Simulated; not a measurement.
# NaCdCl3 (model structure): optical spectrum from first principles

Aim: the dielectric function of NaCdCl3 (model structure), and the optical constants that follow from it. The cell was made here by substitution or stacking, whether or not such a phase is known. It was built so: All F replaced by Cl and Mg replaced by Cd in the Pm-3m structure of NaMgF3.

Main program and level: unnamed code; DFT, PBE, plane-wave PAW, default files, scalar-relativistic, independent-particle optical response without local fields.

### 1. Starting point

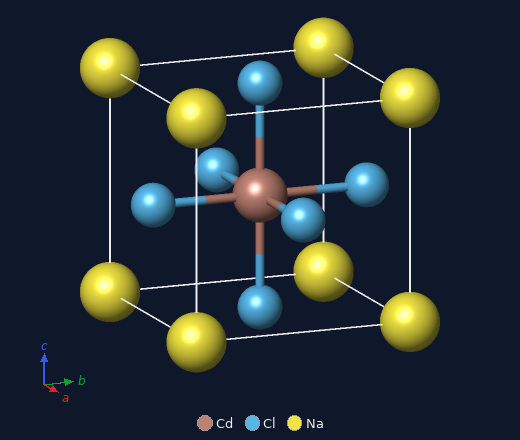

The starting structure, seen slightly off an axis (cadmium pink, chlorine blue, sodium yellow). Some periodic images of atoms are drawn too.

### 2. Relaxation

Spectra hang on bond lengths, so the cell is first brought to its minimum.

This step: DFT, PBE, plane-wave PAW, default files, scalar-relativistic, relaxation.

File input.yaml:

```yaml
crystal:
  lattice:
    - [4.97739591, 0.0, 0.0]
    - [0.0, 4.97739591, 0.0]
    - [0.0, 0.0, 4.97739591]
  atoms:
    - { symbol: Cd, position: [0.5, 0.5, 0.5] }
    - { symbol: Cl, position: [0.0, 0.5, 0.5] }
    - { symbol: Cl, position: [0.5, 0.0, 0.5] }
    - { symbol: Cl, position: [0.5, 0.5, 0.0] }
    - { symbol: Na, position: [0.0, 0.0, 0.0] }
kpoints:
  mp_grid: { grid: [5, 5, 5] }
scf:
  occupations: { method: fermi_dirac, width: 0.05 }
hamiltonian:
  xc: pbe
  pseudopotentials: { kind: paw }
output:
  forces: true
  stress: true
relax:
  f_tol: 0.02
  max_steps: 50
  cell: {}
```

On the command line:

```sh
> dft run input.yaml --threads 4 --pin off --max-ram 8192MiB --backend cpu --events-out ev --progress --plain --runs-dir out
```

Numbers of over 12 decimals in the logs are rounded to 6 here.

The program printed:

```text
Engine: dft, x86_64-unknown-linux-gnu
Pseudopotentials: kind: paw
Pseudopotential: Cd, paw, valence charge 20, recommended cutoff 420 eV (normal), Cd.paw
Pseudopotential: Cl, paw, valence charge 7, recommended cutoff 420 eV (normal), Cl.paw
Pseudopotential: Na, paw, valence charge 9, recommended cutoff 420 eV (normal), Na.paw
Functional definition: PBE
  parameter kappa = 0.804
  parameter beta = 0.066725
  exchange = pbe_x(kappa = kappa, mu = beta*pi^2/3)
  correlation = pbe_c(beta = beta)
Crystal: 5 atoms, lattice volume = 123.312 Å³
Basis set: ecut = 420 eV, 2469 PW (Γ), exchange–correlation on 72×72×72 points (8 copies of the dense FFT grid, shifted against one another)
Bands: 30, of which v1, the nominal top of the filled ones, is band 25 counted from 1 (24 counted from 0)
Symmetry: 48 space group operations
Space group: Pm-3m (ITA 221), of the structure as read, at distance tolerance 5.0e-5 Å
k-points: 10 of 125
Non-local potential: Cd, projectors of the file, l = 0: 3, l = 1: 2, l = 2: 2, l = 3: 1
Non-local potential: Cl, projectors of the file, l = 0: 2, l = 1: 2, l = 2: 2
Non-local potential: Na, projectors of the file, l = 0: 3, l = 1: 2, l = 2: 1
PAW form: soft (Blöchl's): semilocal exchange-correlation on the pseudo side does not see the compensation charge
PAW one-centre angular grid: Cd, 590 points (default); XC on 64 Gauss nodes
PAW one-centre angular grid: Cl, 110 points (default); XC on 64 Gauss nodes
PAW one-centre angular grid: Na, 110 points (default); XC on 64 Gauss nodes
Initial density: superposition of atomic densities (neutral atoms: chi_scale 0, normalization atom), corrected by the library's trained network
Initial wavefunctions: pseudopotential atomic-orbital guess
Functional: x = pbe(κ = 0.804, μ = 0.219515), c = pbe(β = 0.066725)
SCF iter   1: F=—  HF=-12985.195949 eV  |F-HF|=—  |Δ(HF+E_count)|=         —  Δρ=4.01e-4  dr2=2.89e-4  ethr=1.77e-3  ⟨swp⟩=6.4  Hψ=1291  notcnv=0
preconditioner: auto → Resta (q_TF=auto, 2.347 Å⁻¹)  ε∞=3.0  [insulator: Δε(μ)=2.321 eV  Ē_g=14.826 eV  σ=0.050 eV  W_gap=1.00  n_scr=26 (ndim 8)  ℏωp=21.1 eV  f_vac=0.178  D(μ)=0.00/eV (n_scr^D=0)  ε∞_Penn≈3.0]
SCF iter   2: F=—  HF=-12985.197386 eV  |F-HF|=—  |Δ(HF+E_count)|=   1.44e-3  Δρ=2.06e-4  dr2=8.09e-5  ethr=5.79e-7  ⟨swp⟩=3.0  Hψ=688  notcnv=0
SCF iter   3: F=—  HF=-12985.197485 eV  |F-HF|=—  |Δ(HF+E_count)|=   9.89e-5  Δρ=9.25e-5  dr2=1.78e-5  ethr=1.62e-7  ⟨swp⟩=2.0  Hψ=427  notcnv=0  defer=1
SCF iter   4: F=—  HF=-12985.197488 eV  |F-HF|=—  |Δ(HF+E_count)|=   2.63e-6  Δρ=3.85e-5  dr2=3.25e-6  ethr=3.55e-8  ⟨swp⟩=2.1  Hψ=396  notcnv=0  defer=2
SCF iter   5: F=—  HF=-12985.197487 eV  |F-HF|=—  |Δ(HF+E_count)|=   2.95e-7  Δρ=2.33e-5  dr2=6.14e-7  ethr=6.51e-9  ⟨swp⟩=2.3  Hψ=431  notcnv=0  defer=2
SCF iter   6: F=-12985.197487 eV  HF=-12985.197487 eV  |F-HF|=6.84e-10  |Δ(HF+E_count)|=   1.08e-7  Δρ=5.38e-6  dr2=4.03e-8  ethr=2.00e-10  ⟨swp⟩=3.3  Hψ=1150  notcnv=0
SCF 1 converged in 6 iterations: F = -12985.197487 eV  dr2 = 4.03e-8
  greatest PAW one-centre occupation: 1.000 electrons in one spin orbital (limit 2), on the Cd atom at site 0 (counted from 0), in its partial waves of l = 0
relax step   1: F+E_penalty+E_count = -12985.19748730 eV  Δ(F+E_penalty+E_count) = +0.000e0 eV  max|allowed force component| = 5.539e-29 eV/Å  Δτ_max = 0.0000 Å  P = +6.153 GPa  Ω = 123.312 Å³  (6 SCF iters, dr2 threshold 1.00e-7 eV, accepted)
Crystal: 5 atoms, lattice volume = 136.780 Å³
Basis set: ecut = 420 eV, 2721 PW (Γ), exchange–correlation on 72×72×72 points (8 copies of the dense FFT grid, shifted against one another)
Initial density: handed on by an earlier stage of this run
Initial wavefunctions: those handed on with the density
iter 1 solved again at ethr=9.15e-5 eV; its pass at ethr=3.10e-3 eV (dr2=4.57e-2 eV) is discarded
SCF iter   1: F=—  HF=-12985.508802 eV  |F-HF|=—  |Δ(HF+E_count)|=         —  Δρ=4.17e-3  dr2=4.13e-2  ethr=9.15e-5  ⟨swp⟩=1.0  Hψ=1509  notcnv=0
preconditioner: auto → Resta (q_TF=auto, 2.307 Å⁻¹)  ε∞=3.0  [insulator: Δε(μ)=2.173 eV  Ē_g=14.362 eV  σ=0.050 eV  W_gap=1.00  n_scr=26 (ndim 8)  ℏωp=20.1 eV  f_vac=0.214  D(μ)=0.00/eV (n_scr^D=0)  ε∞_Penn≈3.0]
SCF iter   2: F=—  HF=-12985.493649 eV  |F-HF|=—  |Δ(HF+E_count)|=   1.52e-2  Δρ=2.15e-3  dr2=7.85e-3  ethr=8.25e-5  ⟨swp⟩=2.0  Hψ=490  notcnv=0
SCF iter   3: F=—  HF=-12985.490536 eV  |F-HF|=—  |Δ(HF+E_count)|=   3.11e-3  Δρ=7.68e-4  dr2=1.48e-3  ethr=1.57e-5  ⟨swp⟩=1.0  Hψ=380  notcnv=0
SCF iter   4: F=—  HF=-12985.490017 eV  |F-HF|=—  |Δ(HF+E_count)|=   5.19e-4  Δρ=1.92e-4  dr2=7.56e-5  ethr=2.97e-6  ⟨swp⟩=2.4  Hψ=475  notcnv=0  defer=2
SCF iter   5: F=—  HF=-12985.490169 eV  |F-HF|=—  |Δ(HF+E_count)|=   1.52e-4  Δρ=8.35e-5  dr2=6.64e-6  ethr=1.51e-7  ⟨swp⟩=2.0  Hψ=462  notcnv=0
SCF iter   6: F=-12985.490171 eV  HF=-12985.490171 eV  |F-HF|=1.24e-7  |Δ(HF+E_count)|=   2.02e-6  Δρ=1.74e-5  dr2=3.00e-7  ethr=1.00e-9  ⟨swp⟩=3.2  Hψ=1170  notcnv=0
SCF 2 converged in 6 iterations: F = -12985.490171 eV  dr2 = 3.00e-7
relax step   2: F+E_penalty+E_count = -12985.49017121 eV  Δ(F+E_penalty+E_count) = -2.927e-1 eV  max|allowed force component| = 1.358e-28 eV/Å  Δτ_max = 0.0000 Å  P = +1.294 GPa  Ω = 136.780 Å³  energy of the carried Pulay correction = -1.578e-3 eV  (6 SCF iters, dr2 threshold 5.00e-7 eV, accepted)
Crystal: 5 atoms, lattice volume = 140.876 Å³
Basis set: ecut = 420 eV, 2777 PW (Γ), exchange–correlation on 72×72×72 points (8 copies of the dense FFT grid, shifted against one another)
iter 1 solved again at ethr=7.98e-6 eV; its pass at ethr=3.10e-3 eV (dr2=3.99e-3 eV) is discarded
SCF iter   1: F=—  HF=-12985.510878 eV  |F-HF|=—  |Δ(HF+E_count)|=         —  Δρ=1.21e-3  dr2=3.61e-3  ethr=7.98e-6  ⟨swp⟩=1.1  Hψ=1462  notcnv=0
preconditioner: auto → Resta (q_TF=auto, 2.296 Å⁻¹)  ε∞=3.5  [insulator: Δε(μ)=2.059 eV  Ē_g=11.622 eV  σ=0.050 eV  W_gap=1.00  n_scr=26 (ndim 8)  ℏωp=18.2 eV  f_vac=0.220  D(μ)=0.00/eV (n_scr^D=0)  ε∞_Penn≈3.5]
SCF iter   2: F=—  HF=-12985.509576 eV  |F-HF|=—  |Δ(HF+E_count)|=   1.30e-3  Δρ=5.99e-4  dr2=6.90e-4  ethr=7.21e-6  ⟨swp⟩=2.6  Hψ=495  notcnv=0
SCF iter   3: F=—  HF=-12985.509305 eV  |F-HF|=—  |Δ(HF+E_count)|=   2.71e-4  Δρ=2.26e-4  dr2=1.28e-4  ethr=1.38e-6  ⟨swp⟩=2.0  Hψ=486  notcnv=0
SCF iter   4: F=—  HF=-12985.509401 eV  |F-HF|=—  |Δ(HF+E_count)|=   9.58e-5  Δρ=5.28e-5  dr2=6.47e-6  ethr=2.56e-7  ⟨swp⟩=2.7  Hψ=512  notcnv=0
SCF iter   5: F=—  HF=-12985.509402 eV  |F-HF|=—  |Δ(HF+E_count)|=   1.06e-6  Δρ=2.43e-5  dr2=7.26e-7  ethr=1.29e-8  ⟨swp⟩=2.0  Hψ=465  notcnv=0
SCF iter   6: F=-12985.509403 eV  HF=-12985.509403 eV  |F-HF|=3.06e-8  |Δ(HF+E_count)|=   2.42e-7  Δρ=3.95e-6  dr2=1.61e-8  ethr=1.00e-9  ⟨swp⟩=4.0  Hψ=933  notcnv=0
SCF 3 converged in 6 iterations: F = -12985.509403 eV  dr2 = 1.61e-8
relax step   3: F+E_penalty+E_count = -12985.50940268 eV  Δ(F+E_penalty+E_count) = -1.923e-2 eV  max|allowed force component| = 3.280e-28 eV/Å  Δτ_max = 0.0000 Å  P = +0.272 GPa  Ω = 140.876 Å³  energy of the carried Pulay correction = -2.026e-3 eV  (6 SCF iters, dr2 threshold 5.00e-7 eV, accepted)
[...]
relax step   4: F+E_penalty+E_count = -12985.51030058 eV  Δ(F+E_penalty+E_count) = -8.979e-4 eV  max|allowed force component| = 6.771e-30 eV/Å  Δτ_max = 0.0000 Å  P = +0.018 GPa  Ω = 142.009 Å³  energy of the carried Pulay correction = -2.148e-3 eV  (5 SCF iters, dr2 threshold 1.85e-7 eV, accepted)
Initial wavefunctions: pseudopotential atomic-orbital guess (no wavefunctions were taken with the density)
iter 1 solved again at ethr=3.66e-7 eV; its pass at ethr=3.10e-3 eV (dr2=1.83e-4 eV) is discarded
SCF iter   1: F=—  HF=-12985.505800 eV  |F-HF|=—  |Δ(HF+E_count)|=         —  Δρ=3.42e-4  dr2=1.02e-5  ethr=3.66e-7  ⟨swp⟩=3.2  Hψ=2033  notcnv=0
preconditioner: auto → Resta (q_TF=auto, 2.293 Å⁻¹)  ε∞=3.5  [insulator: Δε(μ)=2.013 eV  Ē_g=11.600 eV  σ=0.050 eV  W_gap=1.00  n_scr=26 (ndim 8)  ℏωp=18.2 eV  f_vac=0.220  D(μ)=0.00/eV (n_scr^D=0)  ε∞_Penn≈3.5]
SCF iter   2: F=—  HF=-12985.510336 eV  |F-HF|=—  |Δ(HF+E_count)|=   4.54e-3  Δρ=1.69e-4  dr2=2.44e-6  ethr=2.04e-8  ⟨swp⟩=2.0  Hψ=551  notcnv=0
SCF iter   3: F=—  HF=-12985.511966 eV  |F-HF|=—  |Δ(HF+E_count)|=   1.63e-3  Δρ=3.91e-5  dr2=1.47e-7  ethr=4.89e-9  ⟨swp⟩=2.0  Hψ=510  notcnv=0
SCF iter   4: F=—  HF=-12985.512053 eV  |F-HF|=—  |Δ(HF+E_count)|=   8.65e-5  Δρ=2.29e-6  dr2=6.64e-9  ethr=2.95e-10  ⟨swp⟩=2.0  Hψ=540  notcnv=0
SCF iter   5: F=—  HF=-12985.512053 eV  |F-HF|=—  |Δ(HF+E_count)|=   1.62e-8  Δρ=7.94e-7  dr2=1.38e-9  ethr=1.33e-11  ⟨swp⟩=2.0  Hψ=500  notcnv=0
SCF iter   6: F=—  HF=-12985.512053 eV  |F-HF|=—  |Δ(HF+E_count)|=   3.85e-9  Δρ=2.66e-7  dr2=2.12e-10  ethr=2.77e-12  ⟨swp⟩=2.0  Hψ=497  notcnv=0
SCF iter   7: F=-12985.512053 eV  HF=-12985.512053 eV  |F-HF|=2.73e-11  |Δ(HF+E_count)|=  1.46e-10  Δρ=9.95e-8  dr2=1.91e-11  ethr=1.00e-12  ⟨swp⟩=4.0  Hψ=973  notcnv=0
SCF 5 converged in 7 iterations: F = -12985.512053 eV  dr2 = 1.91e-11
relax step   5: F+E_penalty+E_count = -12985.51205271 eV  Δ(F+E_penalty+E_count) = -1.752e-3 eV  max|allowed force component| = 3.361e-29 eV/Å  Δτ_max = 0.0000 Å  P = +0.016 GPa  Ω = 142.009 Å³  stress off target by 1.64e-2 GPa  SCF on the basis re-selected at this cell (its energy is not comparable with the rows above)  (7 SCF iters)
basis re-selected at this cell: Δ(F+E_penalty+E_count) = -1.752e-3 eV, ΔP = -0.001 GPa vs the last step (what re-selecting the basis moved, of the pressure what is left beyond the Pulay correction that the steps carried, after the strain that the cell walked since its last selection, with what the two solves' SCF thresholds leave and, on support functions, any second-order correction that the steps lacked; it is no m [...]
SCF converged after 7 iterations
Free energy (F): -12985.512053 eV
Harris-Foulkes:  -12985.512053 eV  (|F-HF|=2.73e-11)
Internal energy: -12985.512053 eV  (E = F + TS)
E sigma→0 (E₀):  -12985.512053 eV
Fermi energy:    2.962596 eV
--- Per-component energies (eV) ---
  E_band       = -880.687318
  E_kinetic    = 1108.059157
  E_local      = -6901.889349  (includes V_loc(G=0)·N_el)
  E_nonlocal   = 235.681737
  E_hartree    = 2943.974080
  E_xc         = -536.268529
  E_vxc        = -636.656825  (∫ρ·V_xc dr)
  E_paw        = -6326.310386  (= ΣΔE_a)
  E_vpaw       = -573.830566  (= ΣTr[D̂ρ^β])
  E_aug_tail   = 0.000259  (compensation charges beyond the density's cutoff)
  E_ewald      = -3508.759021
  E_smearing   = -0.000000  (= −TS)
  E_closure    = -0.000000  (closes the sum)
  Σ components = -12985.512053   (vs F -12985.512053, Δ=0.00e0)
--- Forces (eV/Å), atoms counted from 1 ---
  atom   1  Cd     0.00000000     0.00000000    -0.00000000
  atom   2  Cl    -0.00000000     0.00000000    -0.00000000
  atom   3  Cl     0.00000000     0.00000000    -0.00000000
  atom   4  Cl     0.00000000     0.00000000     0.00000000
  atom   5  Na    -0.00000000    -0.00000000    -0.00000000
  max |Σ_I F_I| component: 4.43e-29 eV/Å
--- Stress (GPa, compression-positive) ---
        0.016446       0.000000       0.000000
        0.000000       0.016446      -0.000000
        0.000000      -0.000000       0.016446
  P = ⅓ Tr σ = 0.0164 GPa (0.164 kbar)
--- Relaxed structure (4 steps of the walk, 4 accepted, 1 SCFs on fresh bases) ---
  F+E_penalty+E_count = -12985.51205271 eV   max|allowed force component| = 3.361e-29 eV/Å   (the final SCF, on the basis selected at the relaxed cell)
  cell:  # Å, volume = 142.0094 Å³
    - [5.217218, 0, 0]
    - [0, 5.217218, 0]
    - [0, 0, 5.217218]
  atoms:
    - { symbol: Cd, position: [0.5, 0.5, 0.5] }
    - { symbol: Cl, position: [0, 0.5, 0.5] }
    - { symbol: Cl, position: [0.5, 0, 0.5] }
    - { symbol: Cl, position: [0.5, 0.5, 0] }
    - { symbol: Na, position: [0, 0, 0] }
```

Wall time 1.5 s (4 threads of AMD EPYC 9R45, shared host); peak memory 0.51 GiB.

The steps of the relaxation:

```csv
step,energy less that of the first step (eV),largest force component (eV/Å),pressure (GPa),volume (Å³)
1,0.0000,0.0000,6.15,123.31
2,-0.2927,0.0000,1.29,136.78
3,-0.3119,0.0000,0.27,140.88
4,-0.3128,0.0000,0.02,142.01
5*,-0.3146,0.0000,0.02,142.01
```

Relaxation steps marked * repeat the geometry before them on a plane-wave basis chosen anew for their cell, so energy and pressure can jump there.

Forces are held to the 48 operations that the run works with; a distortion that breaks them can't arise in this run.

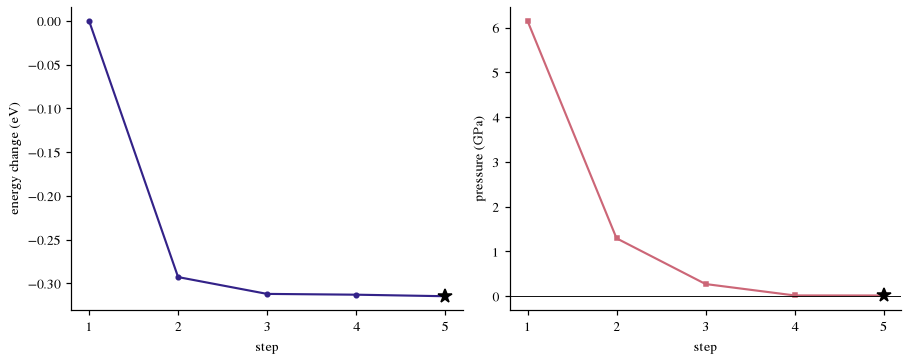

Energy and pressure along the relaxation. Stars mark steps on a basis chosen anew.

```csv
"conventional cell, symmetrised",before,after,change
a (Å),4.977,5.217,+4.8 %
b (Å),4.977,5.217,+4.8 %
c (Å),4.977,5.217,+4.8 %
volume (Å³/atom),24.66,28.40,+15.2 %
```

Final coordinates:

```xyz
5
Lattice="5.2172 0.0000 0.0000 0.0000 5.2172 0.0000 0.0000 0.0000 5.2172" Properties=species:S:1:pos:R:3 pbc="T T T"
Cd    2.6086    2.6086    2.6086
Cl    0.0000    2.6086    2.6086
Cl    2.6086    0.0000    2.6086
Cl    2.6086    2.6086    0.0000
Na    0.0000    0.0000    0.0000
```

The relaxation ends with a pressure of 0.02 GPa.

(Continued in part 2 of 3.)

[Logs are printed without paths, hosts, clocks, repeated set-up lines and the standing remarks that a program may print on its own settings, such as how far it seeks lower states.]

[Hosts, paths, dates, database ids (printed as entryN), source tags and the programs' standing remarks are cut or masked in the printed files.]
